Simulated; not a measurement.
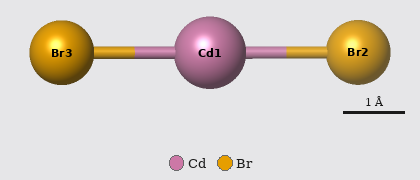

**Figure 1.** The structure (ball-and-stick view, seen on its broad side; atoms are numbered from 1 in the order of the input). Sticks mark near contacts.

CdBr2: single-point calculation

CdBr2, computed with RKS r2SCAN-D4/def2-TZVP.

The geometry comes from this level: PBE-D4/def2-TZVP.

## Input
```yaml
crystal:
  periodic: [false, false, false]
  atoms:
    - {symbol: Cd, position_ang: [0.002099, -0.000278, -0.000190]}
    - {symbol: Br, position_ang: [0.031654, 1.549312, -1.896584]}
    - {symbol: Br, position_ang: [-0.033753, -1.549034, 1.896773]}
basis:
  gaussian: {orbitals: def2-TZVP, initial_orbitals: start.molden}
hamiltonian: {xc: r2scan, dispersion: d4}
scf: {omitted_lower_state_checks: [starts]}
output: {orbitals: {seedname: orbitals}}
```

Machine: 4 threads of Arm Neoverse V1, 23 GiB of memory available, shared host.

Launch command:
```bash
dft run in.yaml --threads 4 --pin off --events-out ev --progress --plain --max-ram 3916MiB
```

## What the program printed
```
Functional definition: r2SCAN
  name "r2SCAN"
  cite "Furness, Kaplan, Ning, Perdew & Sun, J. Phys. Chem. Lett. 11, 8208 (2020) doi:10.1021/acs.jpclett.0c02405"
  cite "Furness, Kaplan, Ning, Perdew & Sun, J. Phys. Chem. Lett. 11, 9248 (2020) doi:10.1021/acs.jpclett.0c03077"
  parent r2scan
  parameter k0 = 0.174
  parameter k1 = 0.065
  parameter a1 = 4.9479
  exchange = r2scan_x(k0 = k0, k1 = k1, a1 = a1)
  correlation = r2scan_c
these checks for a lower state are left out or cut short: starts
1121 factors; their error is unknown
mean field evaluation 1: about -144661.6242 eV, gradient 9.2e0 eV
mean field evaluation 2: about -144661.6682 eV, gradient 7.2e-2 eV
mean field evaluation 4: about -144661.6179 eV, gradient 6.2e-5 eV
mean field -144661.61792743 eV, -5316.2164036666 hartree, gradient 7.1e-5 eV, S^2 0.000000; 0 other end points of the search recorded, 0 dependent functions left out
reference -144661.61793737 eV, -5316.2164040319 hartree; 45, 45 occupied and 91, 91 virtual orbitals, 1121 factors
Total energy: -144661.63549899 eV, -5316.2170494094 hartree
Checks for a lower state left out: starts
```

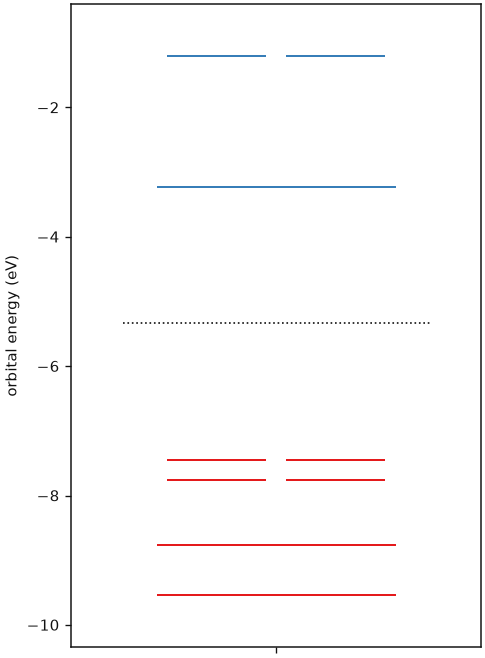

**Figure 2.** Orbital energies near the frontier; the dotted line parts filled from empty levels, and levels within 0.02 eV of each other stand side by side. Highest filled −7.45 eV, lowest empty −3.23 eV, 4.22 eV apart.

## Summary

| quantity | value |
| --- | --- |
| outcome | converged |
| total energy | −144661.6355 eV |
| mean-field energy | −144661.6179 eV |
| dispersion energy | −0.0176 eV |
| SCF solution under orbital rotations | stable |
| HOMO | −7.45 eV |
| LUMO | −3.23 eV |
| wall time | 2.6 s (CPU time 9.1 s) |
| peak memory | 0.21 GiB |
